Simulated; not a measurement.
# Na_Mg in MgO (Fm-3m), charge +1, part 2 of 2

Aim: the structure, spin and electronic states of Na_Mg in MgO (Fm-3m) with charge +1. The model is a cell of 54 host atoms with 1 Mg taken out and 1 Na put in.

Plane-wave PAW DFT, r2SCAN; relaxation and single points of a defect supercell at fixed charge in a uniform background.

So far: The structure; Relaxing the atoms, r2SCAN.

### Step 2. Relaxing the atoms, r2SCAN (continued)

Level of this step: plane-wave PAW DFT, r2SCAN; relaxation of all atoms of a defect supercell at fixed charge in a uniform background; PAW set soft_1.

Relaxation path:

| step | energy less that of the first step (eV) | largest force component (eV/Å) |
| --- | --- | --- |
| 1 | 0.0000 | 2.0467 |
| 2 | -0.8020 | 1.0249 |
| 3 | -1.1829 | 0.0782 |
| 4 | -1.1835 | 0.0689 |
| 5 | -1.1863 | 0.0096 |

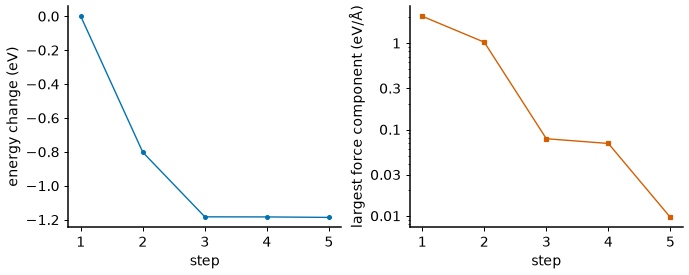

Energy and largest force along the relaxation.

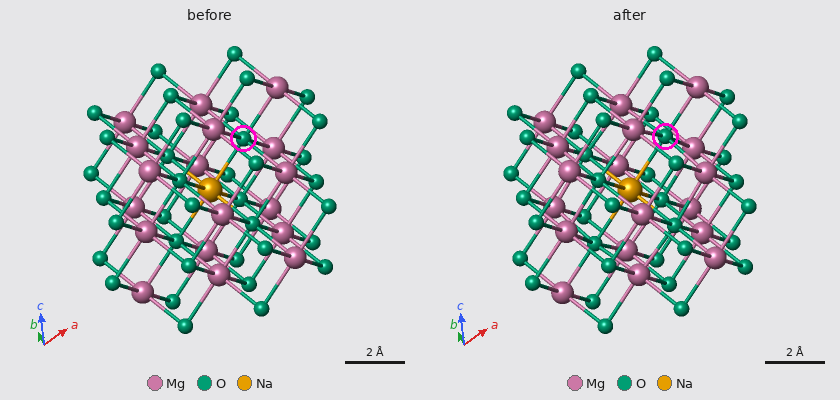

Before and after: the atoms that start within 5 Å of the centre. O46, which moves most, is ringed if it is among them.

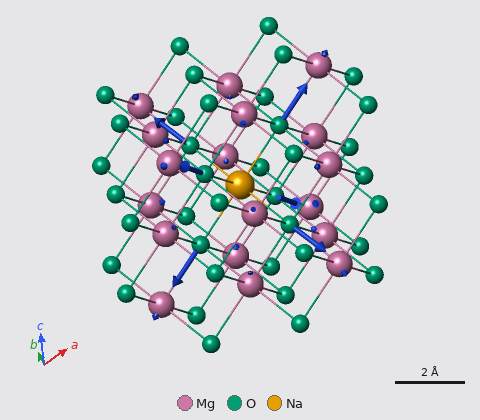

Displacements in the relaxation from the typed sites near the centre, exaggerated, the mean shift taken out; the longest in the cell stands for 0.10 Å.

The atoms that moved most (Å, from the sites as typed, ahead of the random displacement, the mean shift of all atoms taken out):

```
atom      dx      dy      dz  length
 O46  -0.001   0.104  -0.002   0.104
 O28   0.002   0.002  -0.104   0.104
 O50  -0.002  -0.002   0.104   0.104
 O32   0.002  -0.103   0.002   0.103
 O34   0.103  -0.002  -0.002   0.103
 O44  -0.103   0.002   0.002   0.103
 Mg1   0.005   0.005   0.016   0.017
Mg11   0.004   0.016   0.005   0.017
```

The largest force component ends at 0.0096 eV/Å, within the tolerance of 0.02 eV/Å. The energy fell by 1.19 eV, counted from the randomly displaced start.

Neighbours of Na51 at the end:

```
atom  distance (Å)
 O34         2.207
 O32         2.207
 O44         2.207
 O28         2.207
 O50         2.207
 O46         2.208
Mg21         2.961
Mg47         2.961
Mg37         2.961
 Mg9         2.961
Mg35         2.961
Mg13         2.961
Mg33         2.966
Mg53         2.966
Mg39         2.967
Mg15         2.967
```

### Step 3. Levels and charges at this geometry

Defect states can disperse in a cell of this size, so the energy is taken again at a 2×2×2 shifted mesh, on the relaxed structure. This run also reports how far each state near the gap is spread, and the spin density at the nuclei.

The sampling is now a 2×2×2 shifted mesh.

qp1_M2.point/input.yaml

```yaml
crystal:
  checkpoint: "../qp1_M2.relax.run"
  host: checkpoint
total_charge: 1
basis:
  ecutwfc: 500
  xc_grid: 2
hamiltonian:
  xc: r2scan
  pseudopotentials: { kind: paw, paw: { folder: soft_1 } }
kpoints:
  mp_grid: { grid: [2, 2, 2], shift: [0.5, 0.5, 0.5] }
magnetization:
  spin_polarized: true
  initial_magnetization: 2
  spin_locking: { lock_magnetization: hard }
scf:
  occupations: { method: fermi_dirac, width: 0.01 }
  max_iter: 100
output:
  forces: true
  eigenvalues: true
  charged_corrections:
    epsilon: 3.24
    static_epsilon: 10.37
    defect_position: [0.666667, 0.666667, 0.333333]
  eigenstates: { localisation: true }
  populations: true
  efg: {}
checkpoint:
  read: "../qp1_M2.relax.run"
  write: "../qp1_M2.point.run"
  compress: false
  write_wavefunctions: false
  write_every: 100000
```

Started as:

```
$ dft run input.yaml --threads 4 --pin off --max-ram 7536MiB --backend cpu --events-out ev --progress --plain --runs-dir out
```

Numbers of over 12 decimals in the logs are rounded to 6 here.

The program printed:

```text
[...]
crystal.checkpoint: the structure is that of <dir>, a `relax` run, at its step 5: its result, under r2scan at a charge of 1 e; 54 atoms read, 0 with a starting moment; crystal.structure_sha256 for this input is
[...]
Crystal: 54 atoms, lattice volume = 502.776 Å³
Basis set: ecut = 500 eV, 12675 PW (Γ), exchange–correlation on 144×144×144 points (8 copies of the dense FFT grid, shifted against one another)
Bands: 270, of which v1, the nominal top of the filled ones, is band 215 counted from 1 (214 counted from 0)
Symmetry: 1 space group operations
[...]
k-points: 4 of 8 (time reversal used)
[...]
Stability of the state it starts from, as read at its close in the collinear treatment: not read, because the mixer in use, unlike msr1, does not test its closes by its own steps (another_mixer); its run was given moments
Starting moments: Σ|m| = 2 μB on 54 of 54 sites; this step starts from the density that it was given
[...]
SCF iter   1: F=—  HF=-67019.409804 eV  |F-HF|=—  |Δ(HF+E_count)|=         —  Δρ=2.09e-3 (↑1.02e-3 ↓2.09e-3)  dr2=2.95e-2  dr2_τ=4.58e-4  dr2_m=5.60e-3  M=2.000 μB ∫|m|=2.267 μB  β_m=1.20  ethr=6.81e-6  ⟨swp⟩=6.1  Hψ=13265  notcnv=0
[...]
spin=Collinear: Kerker preconditioning applied to the charge; magnetization (m = ρ↑ − ρ↓) channel mixes plain (no charge-response kernel on spin).
SCF iter   2: F=—  HF=-67019.409720 eV  |F-HF|=—  |Δ(HF+E_count)|=   8.41e-5  Δρ=1.40e-3 (↑7.99e-4 ↓1.40e-3)  dr2=2.29e-2  dr2_τ=8.19e-5  dr2_m=8.44e-4  M=2.000 μB ∫|m|=2.257 μB  β_m=1.20  ethr=6.81e-6  ⟨swp⟩=2.9  Hψ=3406  notcnv=0  κ⁻¹=1.0e0(r=1)
[...]
SCF iter  20: F=-67019.409986 eV  HF=-67019.409986 eV  |F-HF|=1.63e-9  |Δ(HF+E_count)|=   1.40e-8  Δρ=1.49e-6 (↑1.25e-6 ↓1.49e-6)  dr2=2.66e-8  dr2_τ=3.59e-10  dr2_m=6.48e-10  M=2.000 μB ∫|m|=2.251 μB  ethr=1.21e-11  ⟨swp⟩=3.0  Hψ=4556  notcnv=0
SCF 1 converged in 20 iterations: F = -67019.409986 eV  dr2 = 2.66e-8
[...]
this state was not tested for a lower state beside it, because the mixer in use, unlike msr1, does not test its closes by its own steps (another_mixer; see scf.mixing.algorithm and scf.lower_state_search)
SCF converged after 20 iterations
Magnetization: 2.0000 μB (216.0000 up, 214.0000 down)
Absolute magnetization: 2.2510 μB (∫|ρ↑−ρ↓|, with the PAW one-centre terms)
[...]
Per-site moments (μB) at R_I (Å): [(-0.000173271, 0.831772), (0.072425, 0.866838), (-0.000704565, 0.866783), [... 51 left out ...]
Free energy (F): -67019.409986 eV
[...]
Internal energy: -67019.399262 eV  (E = F + TS)
E sigma→0 (E₀):  -67019.404624 eV
Entropy (-TS):   -0.010724 eV (-0.199 meV/atom)
Fermi energy:    7.409268 (↑ 10.586963, ↓ 7.407731) eV
[...]
--- Forces (eV/Å), atoms counted from 1 ---
  atom   1  Mg    -0.04316453    -0.04194926     0.04980272
  atom   2  O     -0.01303310    -0.01496957    -0.01664563
  [... 6 atoms left out ...]
  atom   9  Mg    -0.03340088     0.03235768     0.00358318
  [... 3 atoms left out ...]
  atom  13  Mg    -0.03159188     0.00177411     0.03409629
  [... 14 atoms left out ...]
  atom  28  O     -0.01950791    -0.02445699     0.03590115
  [... 3 atoms left out ...]
  atom  32  O     -0.01875190     0.03332158    -0.02355326
  [... 1 atom left out ...]
  atom  34  O     -0.03288564     0.01879215     0.01919903
  [... 9 atoms left out ...]
  atom  44  O      0.03265590    -0.02126465    -0.02165408
  [... 1 atom left out ...]
  atom  46  O      0.01810695    -0.03890308     0.02423963
  atom  47  Mg     0.00034945     0.03785062    -0.03376134
  [... 2 atoms left out ...]
  atom  50  O      0.02132640     0.02202245    -0.03400657
  atom  51  Na    -0.00120546     0.00133518     0.00026490
  [... 3 atoms left out ...]
  max |Σ_I F_I| component: 4.04e-2 eV/Å
--- PAW observables at the nuclei: V_zz in 10²¹ V/m², potentials from the cell's mean, atoms counted from 1 ---
  [... 16 lines on atoms farther from the defect left out ...]
  atom   9  Mg V_zz =    -0.220827   η = 0.8320   by run symmetry: allowed
            electrostatic potential = -1105.503266 V   contact ρ = 7811.457375 e/Å³   contact ρ_s (e/Å³): all electrons -0.071175, valence -0.068404
  [... 6 lines on atoms farther from the defect left out ...]
  atom  13  Mg V_zz =    -0.221859   η = 0.8110   by run symmetry: allowed
[...]
atom  28  O  V_zz =    -0.906024   η = 0.0574   by run symmetry: allowed
[...]
atom  32  O  V_zz =    -0.912917   η = 0.0647   by run symmetry: allowed
[...]
atom  34  O  V_zz =    -0.906662   η = 0.0678   by run symmetry: allowed
[...]
atom  44  O  V_zz =    -0.911634   η = 0.0649   by run symmetry: allowed
[...]
atom  46  O  V_zz =    -0.911913   η = 0.0825   by run symmetry: allowed
[...]
atom  47  Mg V_zz =    -0.224972   η = 0.7757   by run symmetry: allowed
[...]
atom  50  O  V_zz =    -0.916985   η = 0.0920   by run symmetry: allowed
[...]
atom  51  Na V_zz =    -0.027171   η = 0.0936   by run symmetry: allowed
[...]
--- Charged-cell corrections in eV (Makov–Payne, q = +1.000 e, ε = 3.240 of the electrons, 10.370 with the ions) ---
[...]
E_corr1          = +0.807157  (monopole, q²α_M/2εL)
  F Makov-Payne    = n/a  (the rows are of the electrons' constant alone; dft place-levels tells what screens the charge)
[...]
--- Band table (eV; the first three rows and the last of 8) ---
[...]
[... further k-points left out ...]
--- Löwdin populations: 54 sites ---
  site symbol       q [e]    m [muB]
     0     Mg      8.4306    -0.0041
     1      O      7.3752     0.0789
  [... 6 atoms left out ...]
     8     Mg      8.4252    -0.0042
  [... 3 atoms left out ...]
    12     Mg      8.4252    -0.0042
  [... 14 atoms left out ...]
    27      O      7.3334     0.1439
  [... 3 atoms left out ...]
    31      O      7.3331     0.1444
  [... 1 atom left out ...]
    33      O      7.3331     0.1443
  [... 9 atoms left out ...]
    43      O      7.3329     0.1447
  [... 1 atom left out ...]
    45      O      7.3330     0.1445
    46     Mg      8.4252    -0.0041
  [... 2 atoms left out ...]
    49      O      7.3326     0.1452
    50     Na      8.3058    -0.0063
  [... 3 atoms left out ...]
  spilling = 0.008091 (of n_electrons = 430.000000)
```

Elapsed: 3 min, on 4 threads of Intel Xeon Platinum 8375C at 2.90GHz (Ice Lake), shared host; peak memory 3.9 GiB.

Under r2SCAN at a 2×2×2 shifted mesh the largest force component on this structure is 0.05 eV/Å.

States next to the filling edge at the first k-point, on the run's own zero (eigenstates.tsv). The participation number counts the atoms that a state is spread over, of 54; bands count from 0.

```csv
spin,band,energy (eV),occupation,participation,largest share on,share
down,208,7.090,1.00,21.1,O28,0.07
down,209,7.145,1.00,25.0,O14,0.06
down,210,7.145,1.00,25.0,O44,0.06
down,211,7.195,1.00,24.3,O34,0.07
down,212,7.343,1.00,15.5,O34,0.13
down,213,7.343,1.00,15.5,O28,0.14
down,214,7.590,0.00,25.9,O44,0.06
down,215,7.590,0.00,25.9,O50,0.07
down,216,13.824,0.00,53.6,O6,0.02
down,217,15.741,0.00,53.0,O8,0.02
down,218,16.425,0.00,49.1,O6,0.04
up,210,6.949,1.00,21.6,O34,0.08
up,211,7.043,1.00,30.5,O28,0.04
up,212,7.102,1.00,28.7,O34,0.05
up,213,7.102,1.00,28.6,O32,0.06
up,214,7.389,1.00,30.0,O12,0.04
up,215,7.389,1.00,30.0,O32,0.04
up,216,13.778,0.00,53.6,O6,0.02
up,217,15.697,0.00,53.1,O8,0.02
up,218,16.385,0.00,49.5,O6,0.04
up,219,16.454,0.00,49.5,O48,0.03
up,220,16.454,0.00,49.5,O10,0.03
```

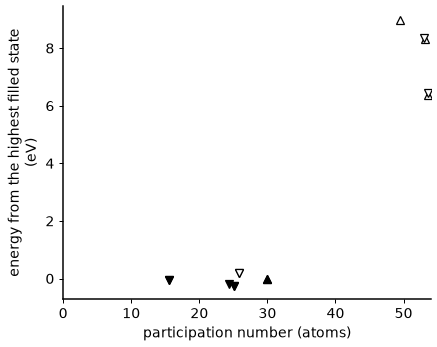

States next to the filling edge at the first k-point: energy against spread. Filled marks are occupied, open marks empty; triangles up and down are the spins.

Valence electrons by atom (Löwdin), nearest atoms first, with the excess over far atoms of the same element, which can also hold differences between inequivalent host sites (the log counts sites from 0):

```
atom  distance from the centre (Å)  electrons  excess
Na51                          0.01      8.306       -
 O46                          2.20      7.333  -0.049
 O44                          2.20      7.333  -0.049
 O50                          2.21      7.333  -0.050
 O28                          2.21      7.333  -0.049
 O34                          2.21      7.333  -0.049
 O32                          2.21      7.333  -0.049
 Mg9                          2.95      8.425  -0.006
```

The largest moments in the atoms' spheres: O50 0.13, O44 0.13, O46 0.13, O32 0.13, O34 0.13, O28 0.13 μB.

Contact couplings A = (2/3) μ0 ge μB gN μN ρs / (2S h), for each element's most abundant magnetic isotope:

```
atom  isotope  distance from the centre (Å)  contact spin density (e/Å³)  A (MHz)
Na51     23Na                          0.01                      -0.0835     -7.3
 O50      17O                          2.21                        0.113     -5.1
 O44      17O                          2.20                        0.113     -5.1
 O32      17O                          2.21                        0.113     -5.1
 O46      17O                          2.20                        0.113     -5.1
 O34      17O                          2.21                        0.113     -5.1
 O28      17O                          2.21                        0.112     -5.0
 O42      17O                          4.70                       0.0580     -2.6
 O18      17O                          4.70                       0.0577     -2.6
  O2      17O                          4.70                       0.0575     -2.6
```

From the caveats of place-levels on the r2SCAN run of this state at a 2×2×2 shifted mesh, each cut to its opening words:

- charge +1 (2 μB): it parts from the run at its places by a charge that spreads by about 2.7 Å along one vector (1.3 Å or more is wide), by its potential at epsilon 3.24, taken [...]
- charge +1 (2 μB): its alignment with the host at atomic sites is doubtful: the cell is too small to show whether the defect's potential has decayed: take a larger one
- charge +1 (2 μB): flagged: stability check not made

### Step 4. Summary of results

| Property | Result |
| --- | --- |
| charge | +1 |
| total moment | 2.00 μB, locked in the input |
| energy gained in the first finished relaxation of this state as set up | 1.19 eV, from the randomly displaced start |
| largest displacement from the ideal sites | 0.10 Å |
| neighbours of Na51 | O 2.21, O 2.21, O 2.21, O 2.21, O 2.21, O 2.21 Å |
| move of Na51 off its site | 0.00 Å |
| states at the filling edge | filled in part |
| largest moment in an atom's sphere | 0.13 μB on O50; 5 others come within a tenth of that |

**Reading.** At charge +1 the cell relaxes by 1.19 eV from its start (a figure that depends in part on that start) in its first finished relaxation; after the last one (r2SCAN) atoms stand up to 0.10 Å from the ideal sites. place-levels (r2SCAN) holds charge +1 at 0 μB (lowest) and 2 μB (0.00 eV over the lowest), and puts (+1/0) at 0.00 eV (with band filling) above the valence top, with a gap of 5.68 eV. The energy fell by 1.186 eV from the randomly displaced start; against the sites as typed, O46 ends farthest off, by 0.10 Å, once the mean shift is taken out. Under r2SCAN at a 2×2×2 shifted mesh, some levels at the filling edge are filled in part, under a smearing of 0.01 eV. Under r2SCAN the spin or a carrier reads as spread out; as far as it is, those hyperfine couplings shrink as the cell grows and aren't those of a centre alone. What this leaves open: the images are only 8.9 Å apart; r2SCAN makes the gap too small and tends to spread out bound carriers.

[Logs are printed without paths, hosts, clocks, repeated set-up lines and the standing remarks that a program may print on its own settings, such as how far it seeks lower states.]

[Hosts, paths, dates, database ids (printed as entryN), source tags and the programs' standing remarks are cut or masked in the printed files.]

[A defect's name tells the site on which it was built; relaxed atoms can leave that site.]

[For some hosts the program warned that the k-mesh of the response run may be too coarse for force constants and the static dielectric constant; such warnings are not shown here.]
